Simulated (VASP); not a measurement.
# Band structure of ZnCu₂SnS₄, by element

ZnCu₂SnS₄, tetragonal, space group I4̄2m (No. 121), with a = 5.324 Å and c = 10.645 Å. An LDA calculation by VASP (8 × 8 × 8 k-points). The size of the dots shows how much of each state lies on each element, as shares of the weight projected on atoms.

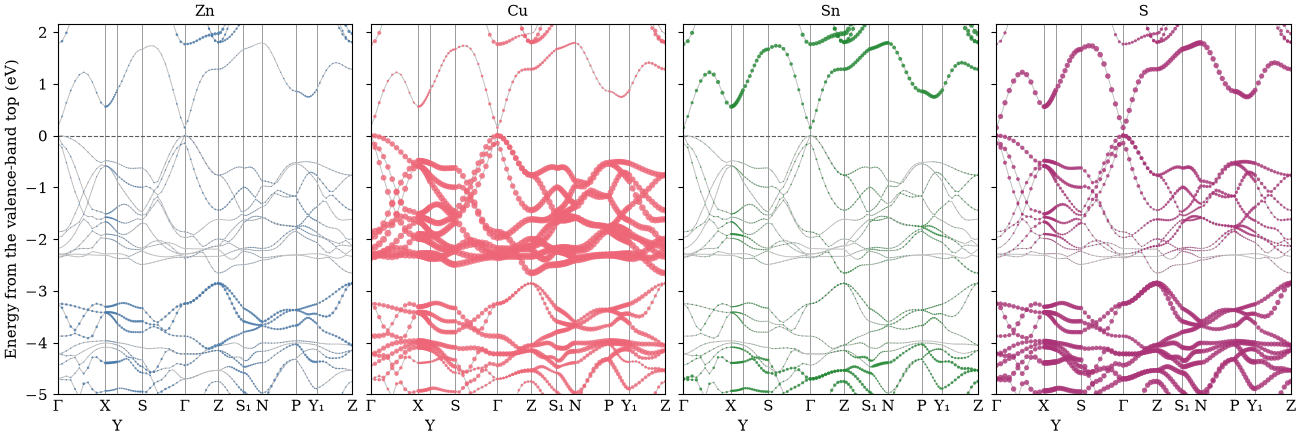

At the valence-band top, at Γ, 57 % of the weight lies on Cu, 39 % on S, 2 % on Zn and 2 % on Sn. At the conduction-band bottom, at Γ, 55 % of the weight lies on S, 23 % on Sn, 14 % on Cu and 8 % on Zn. Both band edges lie at Γ on this path. The smallest gap on the path, 0.15 eV, is a vertical one to within 0.01 eV. The run leaves out spin–orbit coupling, which for Sn splits and shifts bands noticeably.

The run (VASP, SCF and bands, LDA, ZnCu2SnS4, 8 atoms, k-mesh 8×8×8, cutoff 400 eV) took 3.4 min on 8 MPI ranks of Intel Xeon Platinum 8259CL at 2.50GHz (Skylake/Cascade Lake), shared host.
